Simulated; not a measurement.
**C₃H₈FN: reading failed and doubtful runs**

3 inputs were typed for C₃H₈FN. Each is run as it stands; the log then has to tell whether the result can be used.

Computed with an electronic-structure code, Gaussian basis. Level: the settings change from run to run.

**1. The geometry**

The structure was relaxed beforehand with PBE0-D4 in a triple-zeta def2 set.

SMILES `NCCCF`, 13 atoms, charge 0, spin multiplicity 1.

Atoms are counted from 1 here; the program's logs count them from 0.

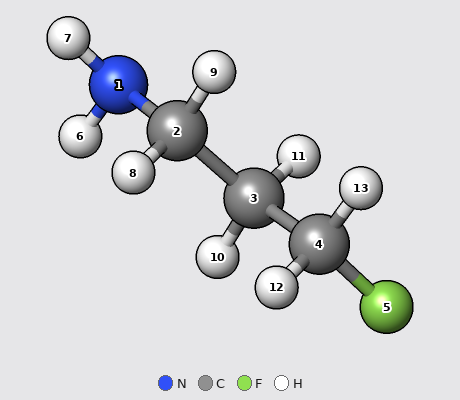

The geometry (nitrogen blue, carbon grey, fluorine green, hydrogen white); atoms are numbered from 1 in the order of the file.

**2. Try 1**

The input, in.yaml:

```yaml
crystal:
  periodic: [false, false, false]
  atoms:
    - {symbol: N, position_ang: [-0.685743, 1.392186, 1.319219]}
    - {symbol: C, position_ang: [-0.425382, 0.954450, -0.084647]}
    - {symbol: C, position_ang: [0.182868, -0.575261, 0.330355]}
    - {symbol: C, position_ang: [0.479235, -1.212027, -0.933749]}
    - {symbol: F, position_ang: [1.097139, -2.440088, -0.715363]}
    - {symbol: H, position_ang: [0.010429, 1.399979, 1.909563]}
    - {symbol: H, position_ang: [-1.142434, 2.408443, 1.317695]}
    - {symbol: H, position_ang: [0.440407, 1.470158, -0.458637]}
    - {symbol: H, position_ang: [-1.059672, 0.920111, -0.582452]}
    - {symbol: H, position_ang: [0.919660, -0.616926, 0.930537]}
    - {symbol: H, position_ang: [-0.653206, -1.080987, 0.709607]}
    - {symbol: H, position_ang: [1.433475, -0.712470, -1.552569]}
    - {symbol: H, position_ang: [-0.471415, -1.324452, -1.783445]}
basis:
  gaussian: {orbitals: aug-pcseg-2, point_charges: [{charge: -1.00, position_ang: [5.731, -0.408, -0.676]}]}
hamiltonian: {xc: {name: rPW86-PBE}}
outputs: {forces: true}
```

On the command line:

```console
$ dft run in.yaml --threads 4 --pin off --events-out ev --progress --plain --max-ram 10444MiB
```

What it wrote:

```text
Error: YAML parse error: error: line 20 column 1: unknown field `outputs`, expected one of crystal, accuracy, basis, kpoints, hamiltonian, magnetization, projection, total_charge, correlation, batch, efield, external_charges, scf, relax, neb, saddle, md, ramp, phonons, dielectric, real_time, elastic, magnetic_configurations, gw, evaluate, workflow, output, checkpoint, execution
  --> <input>:20:1
   |
18 |   gaussian: {orbitals: aug-pcseg-2, point_charges: [{charge: -1.0…
19 | hamiltonian: {xc: {name: rPW86-PBE}}
20 | outputs: {forces: true}
   | ^ unknown field `outputs`, expected one of crystal, accuracy, basis, kpoints, hamiltonian, magnetization, projection, total_charge, correlation, batch, efield, external_charges, scf, relax, neb, saddle, md, ramp, phonons, dielectric, real_time, elastic, magnetic_configurations, gw, evaluate, workflow, output, checkpoint, execution
```

Wall time 0.05 s (4 threads of INTEL XEON PLATINUM 8581C at 2.30GHz, shared host).

**Diagnosis.** The program refused the input. The input holds a key that doesn't belong there. Its coordinates are also moved off the relaxed structure. Fix: remove the key, or spell it as the input reference has it, and remove the point charge.

**3. Try 2**

The input, in.yaml:

```yaml
crystal:
  periodic: [false, false, false]
  atoms:
    - {symbol: N, position_ang: [-0.801569, 1.381666, 1.299432]}
    - {symbol: C, position_ang: [-0.349045, 0.921111, 0.003044]}
    - {symbol: C, position_ang: [0.087734, -0.551202, 0.252899]}
    - {symbol: C, position_ang: [0.555943, -1.235035, -1.033557]}
    - {symbol: F, position_ang: [1.005954, -2.535873, -0.787402]}
    - {symbol: H, position_ang: [-0.048078, 1.453690, 1.901515]}
    - {symbol: H, position_ang: [-1.072925, 2.358707, 1.125106]}
    - {symbol: H, position_ang: [0.521178, 1.363585, -0.491796]}
    - {symbol: H, position_ang: [-1.105694, 0.851317, -0.667909]}
    - {symbol: H, position_ang: [0.973641, -0.578899, 0.977424]}
    - {symbol: H, position_ang: [-0.678788, -1.182519, 0.671473]}
    - {symbol: H, position_ang: [1.333390, -0.707247, -1.516950]}
    - {symbol: H, position_ang: [-0.262254, -1.338049, -1.827964]}
basis:
  gaussian: {orbitals: def2-TZVPP}
total_charge: 1
magnetization: {spin_polarized: true, initial_magnetization: 1}
hamiltonian: {xc: {name: HF}}
correlation: {method: mp2, frozen_orbitals: {N: 0}}
accuracy: high
```

The command is unchanged.

What it wrote:

```text
Functional definition: HF
  name "HF"
  cite "Fock, Z. Phys. 61, 126 (1930) doi:10.1007/BF01340294"
  parent pbe
  exchange = exact_x
  correlation = 0
Error: "frozen_orbitals" has no count for C
```

Wall time 0.05 s (4 threads of INTEL XEON PLATINUM 8581C at 2.30GHz, shared host).

Diagnosis: The program refused the input. Frozen orbitals are typed for one element alone, and the program wants a count for each. It also asks for charge 1 and multiplicity 2, another species or state than the molecule above. Its coordinates are also moved off the relaxed structure. Cure: leave frozen_orbitals out, or give every element a count that its core really has, and set charge and spin to those of the species named.

**4. Try 3**

The input, in.yaml:

```yaml
crystal:
  periodic: [false, false, false]
  atoms:
    - {symbol: N, position_ang: [-0.827440, 1.312123, 1.130152]}
    - {symbol: C, position_ang: [-0.272790, 0.861421, -0.053748]}
    - {symbol: C, position_ang: [0.191004, -0.775774, 0.281878]}
    - {symbol: C, position_ang: [0.535101, -1.341247, -1.018736]}
    - {symbol: F, position_ang: [1.053772, -2.697597, -0.686535]}
    - {symbol: H, position_ang: [-0.313958, 1.651645, 1.976543]}
    - {symbol: H, position_ang: [-1.122263, 2.187171, 1.108987]}
    - {symbol: H, position_ang: [0.500128, 1.438107, -0.430050]}
    - {symbol: H, position_ang: [-1.064346, 0.944357, -0.610966]}
    - {symbol: H, position_ang: [0.861797, -0.596836, 0.835941]}
    - {symbol: H, position_ang: [-0.807079, -1.354394, 0.578877]}
    - {symbol: H, position_ang: [1.279168, -0.798280, -1.354226]}
    - {symbol: H, position_ang: [-0.254410, -1.281832, -1.833646]}
basis:
  gaussian: {orbitals: def2-SVP}
hamiltonian: {xc: {name: wB97X}}
accuracy: high
relax: {f_tol: 0.001, max_steps: 1}
output: {forces: true}
```

Launched as before.

What it wrote:

```text
Functional definition: wB97X
  name "wB97X"
  cite "Chai & Head-Gordon, J. Chem. Phys. 128, 084106 (2008) doi:10.1063/1.2834918"
  cite "Becke, J. Chem. Phys. 107, 8554 (1997) doi:10.1063/1.475007"
  parameter omega = 0.3/bohr
  parameter cx = 0.157706
  parameter cx1 = 0.726479
  parameter cx2 = 1.04760
  parameter cx3 = -5.70635
  parameter cx4 = 13.2794
  parameter css1 = -4.33879
  parameter css2 = 18.2308
  parameter css3 = -31.7430
  parameter css4 = 17.2901
  parameter cos1 = 2.37031
  parameter cos2 = -11.3995
  parameter cos3 = 6.58405
  parameter cos4 = -3.78132
  # The coefficients of nought are those of the uniform gas.
  exchange = spin_sum(e_x_unif_sr(omega)*poly(b97_u_x, 1 - cx, cx1, cx2, cx3, cx4)) + cx*exact_x_sr(omega)
      + exact_x_lr(omega)
  correlation = spin_sum(e_c_pw_same_spin*poly(b97_u_same, 1, css1, css2, css3, css4))
      + integral(e_c_pw_opposite_spin*poly(b97_u_opposite, 1, cos1, cos2, cos3, cos4))
2884 factors; integrals over basis functions are off by at most 1.9e-9 eV
429 factors; integrals over basis functions are off by at most 9.4e-10 eV
mean field evaluation 1: about -7432.1815 eV, gradient 4.5e1 eV
mean field evaluation 2: about -7433.9824 eV, gradient 3.6e1 eV
mean field evaluation 4: about -7436.3308 eV, gradient 1.8e0 eV
mean field evaluation 8: about -7436.4749 eV, gradient 1.3e-1 eV
mean field evaluation 16: about -7436.4750 eV, gradient 1.0e-4 eV
mean field -7436.47498393 eV, -273.2854150355 hartree, gradient 7.0e-8 eV, S^2 0.000000; 0 other end points of the search recorded, 0 dependent functions left out
the calculation of the forces begins
reference -7436.47498102 eV, -273.2854149288 hartree; 21, 21 occupied and 89, 89 virtual orbitals, 2884 factors
relax step   1: F+E_penalty+E_count = -7436.47498393 eV  Δ(F+E_penalty+E_count) = +0.000e0 eV  max|allowed force component| = 1.473e1 eV/Å  Δτ_max = 0.0000 Å  (34 SCF iters, accepted)
Error: geometry relaxation did not converge after 1 steps: max|allowed force component| = 1.47e1 eV/Å (threshold 1.0e-3). Raise `relax.max_steps` over both its present limit and 1, loosen `relax.f_tol`, or start from a geometry closer to equilibrium. Where this run's directory can be resumed (`checkpoint.write`), a resume goes on for up to `relax.max_steps` more
```

It took 7.5 s on 4 threads of INTEL XEON PLATINUM 8581C at 2.30GHz, shared host; peak memory 0.78 GiB.

Diagnosis: It stopped unconverged. The relaxation is allowed too few steps for its threshold. The start was also shaken off the relaxed geometry, so there is far to go. To mend it, raise relax.max_steps.

**5. How the tries ended**

```csv
try,level,ended,cause,time
1,rPW86-PBE/aug-pcseg-2,refused,the input holds a key that doesn't belong there,0.05 s
2,MP2/def2-TZVPP,refused,"frozen orbitals are typed for one element alone, and the program wants a count for each",0.05 s
3,wB97X/def2-SVP,not converged,the relaxation is allowed too few steps for its threshold,7.5 s
```

In words: 2 refused, 1 not converged. A refusal costs next to no computing time.

Hardware for the timed run behind this: 4 threads of Intel Xeon Platinum 8581C. The machine was shared with other jobs. The program was a development build.
